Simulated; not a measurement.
# Ti3Sn: structure and electronic properties, part 2 of 4

Aim: for Ti3Sn, find the equilibrium cell and see whether it has a gap, which orbitals make up the states near it and how charge is shared.

DFT LDA, scalar-relativistic, plane waves, PAW. Earlier steps stand in the parts before.

## (3) A loose first relaxation

File input.yaml:

```yaml
crystal:
  lattice:
    - [5.912182085, 0.0, 0.0]
    - [-2.9560910425, 5.1200998774, 0.0]
    - [0.0, 0.0, 4.756222]
  atoms:
    - { symbol: Ti, position: [0.164251, 0.328502, 0.75] }
    - { symbol: Ti, position: [0.671498, 0.835749, 0.75] }
    - { symbol: Ti, position: [0.164251, 0.835749, 0.75] }
    - { symbol: Ti, position: [0.835749, 0.671498, 0.25] }
    - { symbol: Ti, position: [0.328502, 0.164251, 0.25] }
    - { symbol: Ti, position: [0.835749, 0.164251, 0.25] }
    - { symbol: Sn, position: [0.66666667, 0.33333333, 0.75] }
    - { symbol: Sn, position: [0.33333333, 0.66666667, 0.25] }
basis:
  ecutwfc: 420
kpoints:
  mp_grid: { grid: [6, 6, 4] }
hamiltonian:
  xc: lda
scf:
  occupations: { method: gaussian, width: 0.1 }
output:
  forces: true
  stress: true
  eigenvalues: true
relax:
  adjacent_minimum: "off"
  f_tol: 0.05
  max_steps: 80
  cell: { stress_tol: 0.5 }
```

Launch:

```console
dft run input.yaml --threads 2 --pin off --max-ram 5120MiB --backend cpu --events-out ev --progress --plain --runs-dir out
```

Standard output:

```text
Warning: RAYON_NUM_THREADS=2 ignored (pool sized by the plan → 2); use --threads N
Engine: dft, x86_64-unknown-linux-gnu
Pseudopotentials: kind: paw
Pseudopotential: Ti, paw, valence charge 12, recommended cutoff 420 eV (normal), Ti.paw
Pseudopotential: Sn, paw, valence charge 14, recommended cutoff 420 eV (normal), Sn.paw
Functional definition: SPW92
  exchange = slater_x
  correlation = pw_c
Crystal: 8 atoms, lattice volume = 143.975 Å³
Basis set: ecut = 420 eV, 2811 PW (Γ)
Bands: 60, of which v1, the nominal top of the filled ones, is band 50 counted from 1 (49 counted from 0)
Symmetry: 24 space group operations
Space group: P63/mmc (ITA 194), of the structure as read, at distance tolerance 5.2e-5 Å
k-points: 21 of 144
Non-local potential: Ti, projectors of the file, l = 0: 3, l = 1: 2, l = 2: 3, l = 3: 1
Non-local potential: Sn, projectors of the file, l = 0: 2, l = 1: 2, l = 2: 2, l = 3: 2
PAW form: soft (Blöchl's): semilocal exchange-correlation on the pseudo side does not see the compensation charge
PAW frozen core: Ti, regenerated for the run's functional, and the local potential with it (the file was generated under x = pbe(κ = 0.804, μ = 0.2195149727645171), c = pbe(β = 0.06672455060314922))
PAW frozen core: Sn, regenerated for the run's functional, and the local potential with it (the file was generated under x = pbe(κ = 0.804, μ = 0.2195149727645171), c = pbe(β = 0.06672455060314922))
PAW one-centre angular grid: Ti, 590 points (default); XC on 64 Gauss nodes
PAW one-centre angular grid: Sn, 590 points (default); XC on 64 Gauss nodes
Initial density: superposition of atomic densities (neutral atoms: chi_scale 0, normalization atom), corrected by the library's trained network
Initial wavefunctions: pseudopotential atomic-orbital guess
Functional: x = slater, c = lda
SCF iter   1: F=—  HF=-26463.555527 eV  |F-HF|=—  |Δ(HF+E_count)|=         —  Δρ=8.11e-3  dr2=5.32e-2  ethr=1.77e-3  ⟨swp⟩=7.2  Hψ=5240  notcnv=0
preconditioner: auto → Kerker (q_TF=auto, 2.567 Å⁻¹)  [metal: Δε(μ)=0.025 eV  Ē_g=10.594 eV  σ=0.100 eV  W_gap=0.14  n_scr=44 (ndim 8)  ℏωp=22.3 eV  f_vac=0.000  D(μ)=9.76/eV (n_scr^D=94)]
SCF iter   2: F=—  HF=-26463.541235 eV  |F-HF|=—  |Δ(HF+E_count)|=   1.43e-2  Δρ=3.66e-3  dr2=1.23e-2  ethr=5.32e-5  ⟨swp⟩=3.0  Hψ=2524  notcnv=0  defer=40
SCF iter   3: F=—  HF=-26463.538580 eV  |F-HF|=—  |Δ(HF+E_count)|=   2.66e-3  Δρ=7.56e-4  dr2=1.03e-3  ethr=1.23e-5  ⟨swp⟩=2.6  Hψ=1746  notcnv=0  defer=40
SCF iter   4: F=—  HF=-26463.538376 eV  |F-HF|=—  |Δ(HF+E_count)|=   2.04e-4  Δρ=1.23e-4  dr2=4.12e-5  ethr=1.03e-6  ⟨swp⟩=2.0  Hψ=1555  notcnv=0  defer=40
SCF iter   5: F=—  HF=-26463.538360 eV  |F-HF|=—  |Δ(HF+E_count)|=   1.59e-5  Δρ=3.74e-5  dr2=2.86e-6  ethr=4.12e-8  ⟨swp⟩=2.1  Hψ=1682  notcnv=0  defer=40
SCF iter   6: F=—  HF=-26463.538360 eV  |F-HF|=—  |Δ(HF+E_count)|=   9.29e-7  Δρ=1.19e-5  dr2=2.39e-7  ethr=2.86e-9  ⟨swp⟩=2.0  Hψ=2116  notcnv=0  defer=40
SCF iter   7: F=-26463.538359 eV  HF=-26463.538359 eV  |F-HF|=9.50e-9  |Δ(HF+E_count)|=   6.00e-8  Δρ=3.55e-6  dr2=1.46e-8  ethr=1.00e-10  ⟨swp⟩=10.6  Hψ=4929  notcnv=0
SCF 1 converged in 7 iterations: F = -26463.538359 eV  dr2 = 1.46e-8
relax step   1: F+E_penalty+E_count = -26463.53835949 eV  Δ(F+E_penalty+E_count) = +0.000e0 eV  max|allowed force component| = 2.550e-2 eV/Å  Δτ_max = 0.0000 Å  P = -8.121 GPa  Ω = 143.975 Å³  (7 SCF iters, dr2 threshold 1.00e-7 eV, accepted)
Crystal: 8 atoms, lattice volume = 123.889 Å³
Basis set: ecut = 420 eV, 2415 PW (Γ)
Initial density: handed on by an earlier stage of this run
Initial wavefunctions: those handed on with the density
iter 1 solved again at ethr=1.89e-4 eV; its pass at ethr=3.10e-3 eV (dr2=1.89e-1 eV) is discarded
SCF iter   1: F=—  HF=-26463.465384 eV  |F-HF|=—  |Δ(HF+E_count)|=         —  Δρ=8.04e-3  dr2=1.96e-1  ethr=1.89e-4  ⟨swp⟩=1.0  Hψ=6090  notcnv=0
preconditioner: auto → Kerker (q_TF=auto, 2.633 Å⁻¹)  [metal: Δε(μ)=0.030 eV  Ē_g=10.655 eV  σ=0.100 eV  W_gap=0.16  n_scr=44 (ndim 8)  ℏωp=24.1 eV  f_vac=0.000  D(μ)=8.45/eV (n_scr^D=82)]
SCF iter   2: F=—  HF=-26463.431472 eV  |F-HF|=—  |Δ(HF+E_count)|=   3.39e-2  Δρ=5.11e-3  dr2=8.81e-2  ethr=1.89e-4  ⟨swp⟩=1.6  Hψ=1276  notcnv=0
SCF iter   3: F=—  HF=-26463.403846 eV  |F-HF|=—  |Δ(HF+E_count)|=   2.76e-2  Δρ=7.80e-4  dr2=2.01e-3  ethr=8.81e-5  ⟨swp⟩=2.0  Hψ=1718  notcnv=0
SCF iter   4: F=—  HF=-26463.403362 eV  |F-HF|=—  |Δ(HF+E_count)|=   4.84e-4  Δρ=2.09e-4  dr2=6.04e-5  ethr=2.01e-6  ⟨swp⟩=2.0  Hψ=1836  notcnv=0
SCF iter   5: F=—  HF=-26463.403360 eV  |F-HF|=—  |Δ(HF+E_count)|=   2.26e-6  Δρ=4.64e-5  dr2=4.64e-6  ethr=6.04e-8  ⟨swp⟩=2.0  Hψ=1595  notcnv=0
SCF iter   6: F=-26463.403358 eV  HF=-26463.403358 eV  |F-HF|=3.57e-7  |Δ(HF+E_count)|=   1.22e-6  Δρ=1.93e-5  dr2=4.77e-7  ethr=8.00e-10  ⟨swp⟩=8.6  Hψ=5302  notcnv=0
SCF 2 converged in 6 iterations: F = -26463.403358 eV  dr2 = 4.77e-7
relax step   2: F+E_penalty+E_count = -26463.40335799 eV  Δ(F+E_penalty+E_count) = +1.350e-1 eV  max|allowed force component| = 8.351e-2 eV/Å  Δτ_max = 0.0075 Å  P = +12.922 GPa  Ω = 123.889 Å³  energy of the carried Pulay correction = +5.985e-3 eV  (6 SCF iters, dr2 threshold 8.00e-7 eV, rejected (line search))
Crystal: 8 atoms, lattice volume = 135.509 Å³
Basis set: ecut = 420 eV, 2667 PW (Γ)
iter 1 solved again at ethr=7.44e-5 eV; its pass at ethr=3.10e-3 eV (dr2=7.44e-2 eV) is discarded
SCF iter   1: F=—  HF=-26463.821445 eV  |F-HF|=—  |Δ(HF+E_count)|=         —  Δρ=5.10e-3  dr2=8.50e-2  ethr=7.44e-5  ⟨swp⟩=1.9  Hψ=6095  notcnv=0
preconditioner: auto → Kerker (q_TF=auto, 2.594 Å⁻¹)  [metal: Δε(μ)=0.013 eV  Ē_g=10.862 eV  σ=0.100 eV  W_gap=0.07  n_scr=44 (ndim 8)  ℏωp=23.0 eV  f_vac=0.000  D(μ)=9.34/eV (n_scr^D=94)]
SCF iter   2: F=—  HF=-26463.806378 eV  |F-HF|=—  |Δ(HF+E_count)|=   1.51e-2  Δρ=3.18e-3  dr2=3.67e-2  ethr=7.44e-5  ⟨swp⟩=2.0  Hψ=1318  notcnv=0
SCF iter   3: F=—  HF=-26463.794595 eV  |F-HF|=—  |Δ(HF+E_count)|=   1.18e-2  Δρ=5.56e-4  dr2=9.16e-4  ethr=3.67e-5  ⟨swp⟩=2.0  Hψ=1593  notcnv=0
SCF iter   4: F=—  HF=-26463.794326 eV  |F-HF|=—  |Δ(HF+E_count)|=   2.69e-4  Δρ=1.36e-4  dr2=3.03e-5  ethr=9.16e-7  ⟨swp⟩=2.0  Hψ=1821  notcnv=0
SCF iter   5: F=—  HF=-26463.794326 eV  |F-HF|=—  |Δ(HF+E_count)|=   2.40e-7  Δρ=3.64e-5  dr2=3.12e-6  ethr=3.03e-8  ⟨swp⟩=2.0  Hψ=1605  notcnv=0
SCF iter   6: F=—  HF=-26463.794325 eV  |F-HF|=—  |Δ(HF+E_count)|=   1.23e-6  Δρ=1.80e-5  dr2=5.16e-7  ethr=3.12e-9  ⟨swp⟩=2.0  Hψ=2112  notcnv=0
SCF iter   7: F=—  HF=-26463.794324 eV  |F-HF|=—  |Δ(HF+E_count)|=   1.43e-7  Δρ=5.50e-6  dr2=4.88e-8  ethr=5.16e-10  ⟨swp⟩=2.1  Hψ=2190  notcnv=0
SCF iter   8: F=-26463.794324 eV  HF=-26463.794324 eV  |F-HF|=6.77e-10  |Δ(HF+E_count)|=   1.18e-8  Δρ=9.82e-7  dr2=6.74e-10  ethr=8.00e-12  ⟨swp⟩=7.0  Hψ=4841  notcnv=0
SCF 3 converged in 8 iterations: F = -26463.794324 eV  dr2 = 6.74e-10
relax step   3: F+E_penalty+E_count = -26463.79432444 eV  Δ(F+E_penalty+E_count) = -2.560e-1 eV  max|allowed force component| = 1.114e-3 eV/Å  Δτ_max = 0.0000 Å  P = -1.097 GPa  Ω = 135.509 Å³  energy of the carried Pulay correction = +2.418e-3 eV  (8 SCF iters, accepted)
Crystal: 8 atoms, lattice volume = 134.276 Å³
Basis set: ecut = 420 eV, 2643 PW (Γ)
iter 1 solved again at ethr=7.37e-7 eV; its pass at ethr=3.10e-3 eV (dr2=7.37e-4 eV) is discarded
SCF iter   1: F=—  HF=-26463.798820 eV  |F-HF|=—  |Δ(HF+E_count)|=         —  Δρ=5.04e-4  dr2=1.00e-3  ethr=7.37e-7  ⟨swp⟩=2.5  Hψ=5881  notcnv=0
preconditioner: auto → Kerker (q_TF=auto, 2.598 Å⁻¹)  [metal: Δε(μ)=0.009 eV  Ē_g=10.710 eV  σ=0.100 eV  W_gap=0.05  n_scr=44 (ndim 8)  ℏωp=23.1 eV  f_vac=0.000  D(μ)=9.13/eV (n_scr^D=94)]
SCF iter   2: F=—  HF=-26463.798656 eV  |F-HF|=—  |Δ(HF+E_count)|=   1.64e-4  Δρ=3.18e-4  dr2=4.31e-4  ethr=7.37e-7  ⟨swp⟩=2.0  Hψ=1378  notcnv=0
SCF iter   3: F=—  HF=-26463.798524 eV  |F-HF|=—  |Δ(HF+E_count)|=   1.31e-4  Δρ=7.02e-5  dr2=1.65e-5  ethr=4.31e-7  ⟨swp⟩=2.0  Hψ=1602  notcnv=0
iter 4 did not close the SCF: its close was put off for the readings that it lacked (scf_convergence_deferred on its scf_iter line)
SCF iter   4: F=-26463.798519 eV  HF=-26463.798519 eV  |F-HF|=1.31e-7  |Δ(HF+E_count)|=   5.62e-6  Δρ=1.96e-5  dr2=5.13e-7  ethr=1.65e-8  ⟨swp⟩=2.0  Hψ=1817  notcnv=0
iter 5 did not close the SCF: its close was put off for the readings that it lacked (scf_convergence_deferred on its scf_iter line)
SCF iter   5: F=-26463.798519 eV  HF=-26463.798519 eV  |F-HF|=1.33e-8  |Δ(HF+E_count)|=   1.01e-8  Δρ=4.36e-6  dr2=2.80e-8  ethr=5.13e-10  ⟨swp⟩=2.0  Hψ=1608  notcnv=0
SCF iter   6: F=-26463.798519 eV  HF=-26463.798519 eV  |F-HF|=3.41e-9  |Δ(HF+E_count)|=   3.54e-9  Δρ=1.69e-6  dr2=4.87e-9  ethr=2.80e-11  ⟨swp⟩=1.3  Hψ=3566  notcnv=0
SCF 4 converged in 6 iterations: F = -26463.798519 eV  dr2 = 4.87e-9
relax step   4: F+E_penalty+E_count = -26463.79851868 eV  Δ(F+E_penalty+E_count) = -4.194e-3 eV  max|allowed force component| = 7.372e-4 eV/Å  Δτ_max = 0.0001 Å  P = +0.126 GPa  Ω = 134.276 Å³  energy of the carried Pulay correction = +2.783e-3 eV  (6 SCF iters, dr2 threshold 8.00e-7 eV, accepted)
Initial wavefunctions: pseudopotential atomic-orbital guess (no wavefunctions were taken with the density)
iter 1 solved again at ethr=1.94e-7 eV; its pass at ethr=3.10e-3 eV (dr2=1.94e-4 eV) is discarded
SCF iter   1: F=—  HF=-26463.796267 eV  |F-HF|=—  |Δ(HF+E_count)|=         —  Δρ=5.69e-5  dr2=6.22e-7  ethr=1.94e-7  ⟨swp⟩=3.8  Hψ=8053  notcnv=0
preconditioner: auto → Kerker (q_TF=auto, 2.598 Å⁻¹)  [metal: Δε(μ)=0.010 eV  Ē_g=10.726 eV  σ=0.100 eV  W_gap=0.05  n_scr=44 (ndim 8)  ℏωp=23.1 eV  f_vac=0.000  D(μ)=9.14/eV (n_scr^D=94)]
SCF iter   2: F=—  HF=-26463.796268 eV  |F-HF|=—  |Δ(HF+E_count)|=   1.02e-6  Δρ=3.29e-5  dr2=4.80e-7  ethr=6.22e-10  ⟨swp⟩=2.0  Hψ=2325  notcnv=0
SCF iter   3: F=—  HF=-26463.796268 eV  |F-HF|=—  |Δ(HF+E_count)|=   2.42e-7  Δρ=4.22e-6  dr2=1.12e-8  ethr=4.80e-10  ⟨swp⟩=2.0  Hψ=1563  notcnv=0
iter 4 did not close the SCF: its close was put off for the readings that it lacked (scf_convergence_deferred on its scf_iter line)
SCF iter   4: F=-26463.796268 eV  HF=-26463.796268 eV  |F-HF|=2.98e-10  |Δ(HF+E_count)|=   8.14e-9  Δρ=8.24e-7  dr2=1.48e-9  ethr=1.12e-11  ⟨swp⟩=2.3  Hψ=2230  notcnv=0
iter 5 did not close the SCF: its close was put off for the readings that it lacked (scf_convergence_deferred on its scf_iter line)
SCF iter   5: F=-26463.796268 eV  HF=-26463.796268 eV  |F-HF|=1.24e-10  |Δ(HF+E_count)|=  5.09e-10  Δρ=2.47e-7  dr2=1.56e-10  ethr=1.48e-12  ⟨swp⟩=2.0  Hψ=1569  notcnv=0
SCF iter   6: F=-26463.796268 eV  HF=-26463.796268 eV  |F-HF|=2.18e-11  |Δ(HF+E_count)|=  4.00e-11  Δρ=1.00e-7  dr2=1.55e-11  ethr=1.00e-12  ⟨swp⟩=3.6  Hψ=3374  notcnv=0
SCF 5 converged in 6 iterations: F = -26463.796268 eV  dr2 = 1.55e-11
relax step   5: F+E_penalty+E_count = -26463.79626781 eV  Δ(F+E_penalty+E_count) = +2.251e-3 eV  max|allowed force component| = 9.278e-4 eV/Å  Δτ_max = 0.0000 Å  P = +0.113 GPa  Ω = 134.276 Å³  stress off target by 1.23e-1 GPa  SCF on the basis re-selected at this cell (its energy is not comparable with the rows above)  (6 SCF iters)
basis re-selected at this cell: Δ(F+E_penalty+E_count) = +2.251e-3 eV, ΔP = -0.014 GPa vs the last step (what re-selecting the basis moved, of the pressure what is left beyond the Pulay correction that the steps carried, after the strain that the cell walked since its last selection, with what the two solves' SCF thresholds leave and, on support functions, any second-order correction that the steps lacked; it is no measure of the basis error at this ecutwfc). This SCF's stress stands 1.23e-1 GPa from its target on what of the cell is left free (relax.cell.stress_tol is 5.00e-1 GPa) and its largest allowed force component is 9.28e-4 eV/Å (relax.f_tol is 5.00e-2 eV/Å): within both
SCF converged after 6 iterations
Free energy (F): -26463.796268 eV
Harris-Foulkes:  -26463.796268 eV  (|F-HF|=2.18e-11)
Internal energy: -26463.750577 eV  (E = F + TS)
E sigma→0 (E₀):  -26463.773422 eV
Entropy (-TS):   -0.045691 eV (-5.711 meV/atom)
Fermi energy:    14.894591 eV
--- Per-component energies (eV) ---
  E_band       = -863.859807
  E_kinetic    = 2029.870952
  E_local      = -5783.503411  (includes V_loc(G=0)·N_el)
  E_nonlocal   = 21.605663
  E_hartree    = 2779.491897
  E_xc         = -1344.224331
  E_vxc        = -935.745261  (∫ρ·V_xc dr)
  E_paw        = -13993.016214  (= ΣΔE_a)
  E_vpaw       = -1755.071917  (= ΣTr[D̂ρ^β])
  E_aug_tail   = 0.000612  (compensation charges beyond the density's cutoff)
  E_ewald      = -10176.781243
  E_core_change = 2.805498  (= ΣΔE_core)
  E_smearing   = -0.045691  (= −TS)
  E_closure    = -0.000000  (closes the sum)
  Σ components = -26463.796268   (vs F -26463.796268, Δ=0.00e0)
--- Forces (eV/Å), atoms counted from 1 ---
  atom   1  Ti     0.00000000    -0.00092776     0.00000000
  atom   2  Ti     0.00080346     0.00046388     0.00000000
  atom   3  Ti    -0.00080346     0.00046388     0.00000000
  atom   4  Ti    -0.00000000     0.00092776     0.00000000
  atom   5  Ti    -0.00080346    -0.00046388     0.00000000
  atom   6  Ti     0.00080346    -0.00046388     0.00000000
  atom   7  Sn     0.00000000    -0.00000000     0.00000000
  atom   8  Sn    -0.00000000     0.00000000     0.00000000
  max |Σ_I F_I| component: 1.38e-17 eV/Å
--- Stress (GPa, compression-positive) ---
        0.122857       0.000000       0.000000
        0.000000       0.122857       0.000000
        0.000000       0.000000       0.092192
  P = ⅓ Tr σ = 0.1126 GPa (1.126 kbar)
--- Band table (eV; the first three rows and the last of 21) ---
  k-point 0: bands = ["-41.2360", "-41.1361", "-41.1361", "-41.1227", "-41.0813", "-41.0813", "-18.0954", "-18.0335", "-17.9531", "-17.9531", "-17.8911", "-17.8850", "-17.8850", "-17.8802", "-17.8802", "-17.7652", "-17.6075", "-17.6075", "-17.5725", "-17.5221", "-17.4618", "-17.4618", "-17.4477", "-17.4477", "-6.0439", "-6.0439", "-6.0335", "-6.0335", "-6.0243", "-6.0211", "-6.0211", "-6.0141", "-5.9920", "-5.9920", "5.0631", "7.2304", "11.6371", "11.7044", "11.7044", "12.1676", "12.1676", "12.4005", "12.9165", "13.4670", "13.4670", "13.5756", "13.8401", "13.8401", "14.0407", "14.4538", "15.2408", "15.3555", "15.3555", "15.3888", "15.3888", "16.6586", "16.6586", "16.9076", "16.9076", "16.9505"]
  k-point 1: bands = ["-41.2195", "-41.1394", "-41.1280", "-41.1280", "-41.0894", "-41.0894", "-18.0608", "-18.0314", "-18.0314", "-18.0275", "-17.9514", "-17.9514", "-17.8648", "-17.7488", "-17.7488", "-17.7374", "-17.6011", "-17.5938", "-17.5878", "-17.5878", "-17.4616", "-17.4616", "-17.4517", "-17.4517", "-6.0433", "-6.0433", "-6.0409", "-6.0409", "-6.0217", "-6.0141", "-6.0129", "-6.0129", "-5.9969", "-5.9969", "5.4502", "7.0286", "11.3972", "11.4807", "11.8862", "11.8862", "12.6222", "12.6222", "12.7845", "13.3676", "13.3676", "13.6823", "13.6823", "14.1573", "14.2877", "14.7425", "15.1023", "15.1023", "15.2919", "15.2919", "15.5949", "16.5364", "16.5734", "16.5734", "16.6160", "16.6160"]
  k-point 2: bands = ["-41.1795", "-41.1795", "-41.1087", "-41.1087", "-41.1087", "-41.1087", "-18.0353", "-18.0353", "-18.0353", "-18.0353", "-18.0249", "-18.0249", "-17.7510", "-17.7510", "-17.6696", "-17.6696", "-17.6205", "-17.6205", "-17.6205", "-17.6205", "-17.4593", "-17.4593", "-17.4593", "-17.4593", "-6.0436", "-6.0436", "-6.0436", "-6.0436", "-6.0167", "-6.0167", "-6.0051", "-6.0051", "-6.0051", "-6.0051", "6.3399", "6.3399", "10.8782", "10.8782", "12.4707", "12.4707", "12.4707", "12.4707", "13.7092", "13.7092", "13.7092", "13.7092", "13.9053", "13.9053", "14.4286", "14.4286", "14.7136", "14.7136", "14.7136", "14.7136", "16.4342", "16.4342", "16.4342", "16.4342", "16.5685", "16.5685"]
  k-point 20: bands = ["-41.1496", "-41.1496", "-41.1388", "-41.1388", "-41.1087", "-41.1087", "-18.0221", "-18.0221", "-17.9734", "-17.9734", "-17.9034", "-17.9034", "-17.7678", "-17.7678", "-17.6775", "-17.6775", "-17.6420", "-17.6420", "-17.6317", "-17.6317", "-17.5849", "-17.5849", "-17.4907", "-17.4907", "-6.0297", "-6.0297", "-6.0258", "-6.0258", "-6.0116", "-6.0116", "-6.0081", "-6.0081", "-6.0068", "-6.0068", "6.9106", "6.9106", "10.1479", "10.1479", "11.2289", "11.2289", "12.8979", "12.8979", "12.9044", "12.9044", "14.0957", "14.0957", "14.2601", "14.2601", "14.5308", "14.5308", "15.2334", "15.2334", "15.4477", "15.4477", "15.6134", "15.6134", "16.4573", "16.4573", "16.5616", "16.5616"]
--- Relaxed structure (4 steps of the walk, 3 accepted, 1 SCFs on fresh bases) ---
  F+E_penalty+E_count = -26463.79626781 eV   max|allowed force component| = 9.278e-4 eV/Å   (the final SCF, on the basis selected at the relaxed cell)
  cell:  # Å, volume = 134.2764 Å³
    - [5.779193817255604, 0.0, 0.0]
    - [-2.889596908627802, 5.004928659137316, 0.0]
    - [0.0, 0.0, 4.642315424079652]
  atoms:
    - { symbol: Ti, position: [0.16425351338671587, 0.32850702677343174, 0.75] }
    - { symbol: Ti, position: [0.6714929732265682, 0.835746486613284, 0.75] }
    - { symbol: Ti, position: [0.1642535133867159, 0.835746486613284, 0.75] }
    - { symbol: Ti, position: [0.835746486613284, 0.6714929732265683, 0.25] }
    - { symbol: Ti, position: [0.3285070267734318, 0.16425351338671587, 0.25] }
    - { symbol: Ti, position: [0.835746486613284, 0.16425351338671587, 0.25] }
    - { symbol: Sn, position: [0.6666666666666665, 0.33333333333333337, 0.75] }
    - { symbol: Sn, position: [0.33333333333333337, 0.6666666666666666, 0.25] }
```

Run time: 48 s. Hardware: 2 threads of AMD EPYC (Zen 3), shared host; peak memory 0.55 GiB.

Relaxation path:

```
step  E - E(step 1) (eV/cell)  largest force component (eV/Å)  pressure (GPa)  volume (Å³)
   1                   0.0000                          0.0255           -8.12       143.98
   2                   0.1350                          0.0835           12.92       123.89
   3                  -0.2560                          0.0011           -1.10       135.51
   4                  -0.2602                          0.0007            0.13       134.28
   5                  -0.2579                          0.0009            0.11       134.28
```

Step 1 is the start. Step 5 repeats the geometry before it on a plane-wave basis chosen anew for that cell, so its energy need not be comparable with the rows above. Step 2 was tried and not accepted.

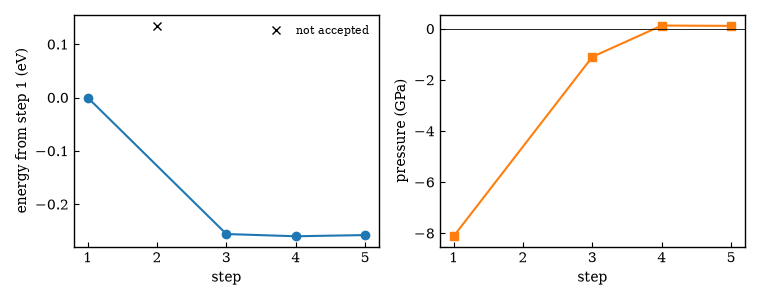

Energy and pressure along the relaxation.

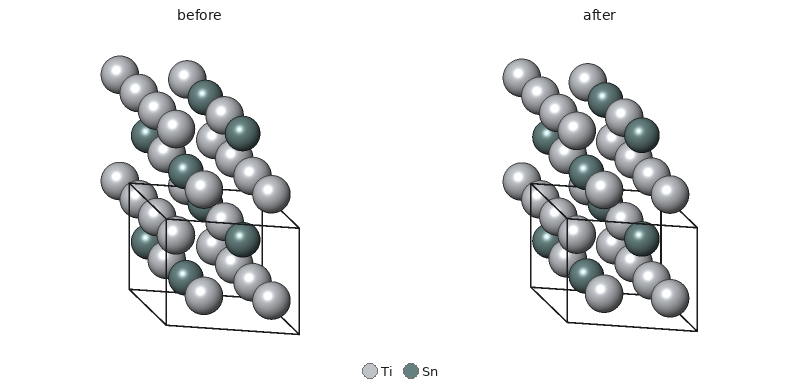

The structure before (left) and after (right) the relaxation, drawn at the same scale.

|  | before | after | change |
| --- | --- | --- | --- |
| a (Å) | 5.912 | 5.779 | -2.2 % |
| b (Å) | 5.912 | 5.779 | -2.2 % |
| c (Å) | 4.756 | 4.642 | -2.4 % |
| volume (Å³/atom) | 18.00 | 16.78 | -6.7 % |
| shortest distance (Å) | 2.913 | 2.844 | -2.3 % |
| space group (0.01 Å) | P6_3/mmc | P6_3/mmc | same |

Forces and stress were held to the start's 24 operations: a distortion of lower symmetry was not tested.

(Continued in part 3 of 4.)
